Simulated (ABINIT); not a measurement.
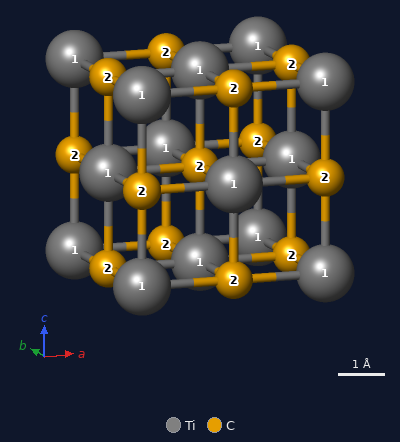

The structure (ball-and-stick view of the cell 4 times as large as that of the calculation, set on its symmetry axes, seen slightly off an axis; atoms are numbered from 1 in the order of the input). An atom can appear more than once, as a periodic image. Near neighbours in the periodic cell (some may lie outside the picture): Ti has 6 C at 2.13 Å; C has 6 Ti at 2.13 Å.

**Run report: TiC, optical-spectrum calculation (part 1 of 2)**

TiC (Fm-3m, 2 atoms in the cell), computed with Kohn-Sham DFT of a periodic cell, LDA, PseudoDojo NC SR LDA v0.4.1 standard, no spin polarisation (ABINIT 10.8.3).

The structure derives from a Materials Project entry.

Input file:
```
ndtset 3

pp_dirpath "./"
pseudos "Ti.upf, C.upf"

acell 5.6963906674 5.6963906674 5.6963906674
rprim
     0.0000000000     0.7071067812     0.7071067812
     0.7071067812     0.0000000000     0.7071067812
     0.7071067812     0.7071067812     0.0000000000
ntypat 2
znucl 22 6
natom 2
typat 1 2
chkprim 0
chksymtnons 0
tolsym 1.0e-6
xred
            0.0            0.0            0.0
            1/2            1/2            1/2

ecut 42.0
ecutsm 0.5

ngkpt 8 8 8
nshiftk 4
shiftk
     0.5000000000     0.5000000000     0.5000000000
     0.5000000000     0.0000000000     0.0000000000
     0.0000000000     0.5000000000     0.0000000000
     0.0000000000     0.0000000000     0.5000000000
istwfk *1

ixc 7

occopt 3
tsmear 0.05 eV

nstep 80

iomode 3
prteig 0
prtebands 0

nband1 12
tolvrs1 1.0e-12
prtden1 1
prtwf1 0
kptopt1 1

iscf2 -3
getden2 1
nband2 20
nbdbuf2 4
tolwfr2 1.0e-12
nstep2 120
prtden2 0
kptopt2 1

optdriver3 8
wfk_task3 "wfk_optics_fullbz"
getwfk3 2
nband3 16
kptopt3 1
prtevk3 1
inclvkb3 2
```

File optic.abi:
```
&FILES
 ddkfile_1 = 'runo_DS3_1_EVK.nc',
 ddkfile_2 = 'runo_DS3_2_EVK.nc',
 ddkfile_3 = 'runo_DS3_3_EVK.nc',
 wfkfile = 'runo_DS3_WFK.nc'
/
&PARAMETERS
 broadening = 0.005512,
 domega = 0.002,
 maxomega = 0.8,
 scissor = 0.000000,
 tolerance = 0.002
/
&COMPUTATIONS
 num_lin_comp = 1,
 lin_comp = 11,
 num_nonlin_comp = 0
/
```

Hardware: 1 thread of Intel Xeon @ 2.50GHz (Skylake/Cascade Lake), 32 GiB of memory available, shared host.

Launch command:
```bash
abinit run.abi > log 2>&1
optic optic.abi > optic.log 2>&1
```

Output:
```
.Version 10.8.3 of ABINIT
 DATASET    1 : space group Fm -3 m (#225); Bravais cF (face-center cubic)
================================================================================
 Values of the parameters that define the memory need for DATASET  1.
     intxc =       0    ionmov =       0      iscf =       7    lmnmax =       6
     lnmax =       6     mgfft =      36  mpssoang =       3    mqgrid =    3001
     natom =       2  nloc_mem =       1    nspden =       1   nspinor =       1
    nsppol =       1      nsym =      48    n1xccc =    2501    ntypat =       2
    occopt =       3   xclevel =       1
       mpw =        1720          nfft =       46656          nkpt =          60
================================================================================
================================================================================

 DATASET    2 : space group Fm -3 m (#225); Bravais cF (face-center cubic)
================================================================================
 Values of the parameters that define the memory need for DATASET  2.
     intxc =       0    ionmov =       0      iscf =      -3    lmnmax =       6
     lnmax =       6     mgfft =      36  mpssoang =       3    mqgrid =    3001
     natom =       2  nloc_mem =       1    nspden =       1   nspinor =       1
    nsppol =       1      nsym =      48    n1xccc =    2501    ntypat =       2
    occopt =       3   xclevel =       1
       mpw =        1720          nfft =       46656          nkpt =          60
================================================================================
================================================================================

 DATASET    3 : space group Fm -3 m (#225); Bravais cF (face-center cubic)
================================================================================
 Values of the parameters that define the memory need for DATASET  3.
     intxc =       0    ionmov =       0      iscf =       7    lmnmax =       6
     lnmax =       6     mgfft =      36  mpssoang =       3    mqgrid =    3001
     natom =       2  nloc_mem =       1    nspden =       1   nspinor =       1
    nsppol =       1      nsym =      48    n1xccc =    2501    ntypat =       2
    occopt =       3   xclevel =       1
       mpw =        1720          nfft =       46656          nkpt =          60
================================================================================
================================================================================

--------------------------------------------------------------------------------
------------- Echo of variables that govern the present computation ------------
--------------------------------------------------------------------------------
 -outvars: echo values of preprocessed input variables --------
            acell      5.6963906674E+00  5.6963906674E+00  5.6963906674E+00 Bohr
              amu      4.78800000E+01  1.20110000E+01
          chkprim           0
      chksymtnons           0
             ecut      4.20000000E+01 Hartree
           ecutsm      5.00000000E-01 Hartree
           getden1          0
           getden2          1
           getden3          0
           getwfk1          0
           getwfk2          0
           getwfk3          2
             iscf1          7
             iscf2         -3
             iscf3          7
              ixc           7
           jdtset        1    2    3
                       outvar_i_n : Printing only first  50 k-points.
         kptrlatt        8   -8    8     -8    8    8     -8   -8    8
          kptrlen      6.44473035E+01
            natom           2
            nband1         12
            nband2         20
            nband3         16
           nbdbuf1          0
           nbdbuf2          4
           nbdbuf3          0
           ndtset           3
            ngfft          36      36      36
             nkpt          60
            nstep1         80
            nstep2        120
            nstep3         80
             nsym          48
           ntypat           2
                       prtocc : prtvol=0, do not print more k-points.
                       prtocc : prtvol=0, do not print more k-points.
                       prtocc : prtvol=0, do not print more k-points.
           occopt           3
        optdriver1          0
        optdriver2          0
        optdriver3          8
           prtden1          1
           prtden2          0
           prtden3          1
        prtebands           0
           prteig           0
           prtevk1          0
           prtevk2          0
           prtevk3          1
            prtwf1          0
            prtwf2          1
            prtwf3          1
            rprim      0.0000000000E+00  7.0710678120E-01  7.0710678120E-01
                       7.0710678120E-01  0.0000000000E+00  7.0710678120E-01
                       7.0710678120E-01  7.0710678120E-01  0.0000000000E+00
           shiftk      5.00000000E-01  5.00000000E-01  5.00000000E-01
          spgroup         225
           tolsym      1.00000000E-06
           tolvrs1     1.00000000E-12
           tolvrs2     0.00000000E+00
           tolvrs3     0.00000000E+00
           tolwfr1     0.00000000E+00
           tolwfr2     1.00000000E-12
           tolwfr3     0.00000000E+00
           tsmear      1.83746611E-03 Hartree
            typat      1  2
         wfk_task1          0
         wfk_task2          0
         wfk_task3          7
                       outvars : Printing only first  50 k-points.
           xangst      0.0000000000E+00  0.0000000000E+00  0.0000000000E+00
                       2.1315027686E+00  2.1315027686E+00  2.1315027686E+00
            xcart      0.0000000000E+00  0.0000000000E+00  0.0000000000E+00
                       4.0279564693E+00  4.0279564693E+00  4.0279564693E+00
             xred      0.0000000000E+00  0.0000000000E+00  0.0000000000E+00
                       5.0000000000E-01  5.0000000000E-01  5.0000000000E-01
            znucl       22.00000    6.00000

================================================================================

 chkinp: Checking input parameters for consistency, jdtset=   1.

 chkinp: Checking input parameters for consistency, jdtset=   2.

 chkinp: Checking input parameters for consistency, jdtset=   3.

================================================================================
== DATASET  1 ==================================================================

--- !DatasetInfo
iteration_state: {dtset: 1, }
dimensions: {natom: 2, nkpt: 60, mband: 12, nsppol: 1, nspinor: 1, nspden: 1, mpw: 1720, }
cutoff_energies: {ecut:  42.0, pawecutdg:  -1.0, }
electrons: {nelect:   1.60000000E+01, charge:   0.00000000E+00, occopt:   3.00000000E+00, tsmear:   1.83746611E-03, }
meta: {optdriver: 0, ionmov: 0, optcell: 0, iscf: 7, paral_kgb: 0, }
...

 Exchange-correlation functional for the present dataset will be:
  LDA: Perdew-Wang 92 LSD fit to Ceperley-Alder data - ixc=7
  J.P.Perdew and Y.Wang, PRB 45, 13244 (1992)

 Real(R)+Recip(G) space primitive vectors, cartesian coordinates (Bohr,Bohr^-1):
 R(1)=  0.0000000  4.0279565  4.0279565  G(1)= -0.1241324  0.1241324  0.1241324
 R(2)=  4.0279565  0.0000000  4.0279565  G(2)=  0.1241324 -0.1241324  0.1241324
 R(3)=  4.0279565  4.0279565  0.0000000  G(3)=  0.1241324  0.1241324 -0.1241324
 Unit cell volume ucvol=  1.3070262E+02 bohr^3
 Angles (23,13,12)=  6.00000000E+01  6.00000000E+01  6.00000000E+01 degrees

 getcut: wavevector=  0.0000  0.0000  0.0000  ngfft=  36  36  36
         ecut(hartree)=     42.000   => boxcut(ratio)=   2.16627

--- Pseudopotential description ------------------------------------------------
- pspini: atom type   1  psp file is ./Ti.upf
  22.00000  12.00000  180309                  znucl, zion, pspdat
12 -1012 2 -1 1568                            pspcod,pspxc,lmax,lloc,mmax
     nproj     2     2     2

- pspini: atom type   2  psp file is ./C.upf
   6.00000   4.00000  180309                  znucl, zion, pspdat
12 -1012 1 -1 1234                            pspcod,pspxc,lmax,lloc,mmax
     nproj     2     2     0

   3.07114594E+02                                ecore*ucvol(ha*bohr**3)
--------------------------------------------------------------------------------

================================================================================

--- !BeginCycle
iteration_state: {dtset: 1, }
solver: {iscf: 7, nstep: 80, nline: 4, wfoptalg: 0, }
tolerances: {tolvrs: 1.00E-12, }
...

     iter   Etot(hartree)      deltaE(h)  residm     vres2
 ETOT  1  -65.120435978924    -6.512E+01 2.473E-01 1.590E+03
 ETOT  2  -64.192353807267     9.281E-01 1.542E-01 6.703E+03
 ETOT  3  -65.444457152577    -1.252E+00 5.128E-02 1.510E+01
 ETOT  4  -65.447426587546    -2.969E-03 2.579E-02 5.143E+00
 ETOT  5  -65.448205995523    -7.794E-04 2.944E-02 1.066E+00
 ETOT  6  -65.448392070459    -1.861E-04 3.094E-02 2.503E-03
 ETOT  7  -65.448393561906    -1.491E-06 1.257E-02 1.684E-04
 ETOT  8  -65.448393620640    -5.873E-08 4.213E-03 7.183E-05
 ETOT  9  -65.448393636660    -1.602E-08 1.817E-03 6.128E-06
 ETOT 10  -65.448393638234    -1.574E-09 1.949E-03 8.933E-08
 ETOT 11  -65.448393638304    -7.007E-11 1.474E-03 8.077E-09
 ETOT 12  -65.448393638311    -7.134E-12 1.369E-03 3.820E-10
 ETOT 13  -65.448393638313    -2.615E-12 9.996E-04 3.467E-11
 ETOT 14  -65.448393638313    -7.105E-14 8.302E-04 8.651E-12
 ETOT 15  -65.448393638312     1.023E-12 5.990E-04 1.892E-13

 At SCF step   15       vres2   =  1.89E-13 < tolvrs=  1.00E-12 =>converged.

 Cartesian components of stress tensor (hartree/bohr^3)
  sigma(1 1)= -2.95691326E-07  sigma(3 2)=  0.00000000E+00
  sigma(2 2)= -2.95691326E-07  sigma(3 1)=  0.00000000E+00
  sigma(3 3)= -2.95691326E-07  sigma(2 1)=  0.00000000E+00
```

Cost: the ABINIT run behind this (2 atoms in its input) needed 3.6 min of wall time on one thread of Intel Xeon Platinum 8259CL (Skylake/Cascade Lake). The machine was shared with other jobs, which can slow a run.
